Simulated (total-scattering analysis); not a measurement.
# S(Q) of liquid K(I₀.₆₄,Br₀.₃₆)

600 atoms of liquid K(I₀.₆₄,Br₀.₃₆) at 1200 K were simulated by classical molecular dynamics, Lennard-Jones and Coulomb ion parameters for SPC/E (Joung and Cheatham, J. Phys. Chem. B 112, 9020 (2008)), full charges. The density is 1.94 g/cm³. All curves are averages over 8.4 ps. How it was made: 600 atoms placed at random at 2.49 g/cm³, melted at 1800 K for 8 ps, cooled at 100 K/ps. Whether it lies above its melting point isn't tested.

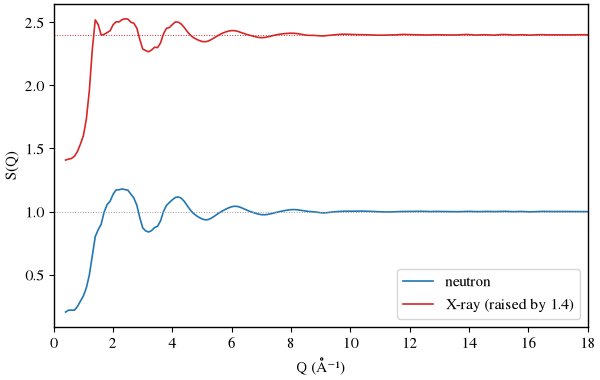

The X-ray curve is highest at Q = 2.44 Å⁻¹ (S ≈ 1.1), the neutron curve at 2.29 Å⁻¹ (S ≈ 1.2). The two differ because they weigh the pairs of atoms differently: I–I counts for 27 % with X-rays (at Q = 0, by the numbers of electrons) and 13 % with neutrons, K–Br for 11 % and 20 %. The first clear peak of the X-ray curve, at 1.43 Å⁻¹, stands for a repeat length of 2π/Q = 4.39 Å.

| pair | share for X-rays at Q = 0 (%) | share for neutrons (%) |
| --- | --- | --- |
| K–I | 30.0 | 27.5 |
| I–I | 26.8 | 12.7 |
| I–Br | 19.9 | 18.3 |
| K–Br | 11.2 | 19.9 |
| K–K | 8.4 | 14.9 |
| Br–Br | 3.7 | 6.6 |

The run (LAMMPS, dynamics of 15146 steps in all, K25I16Br9, 600 atoms) took 21 s on 1 thread of Arm Neoverse V2, shared host.
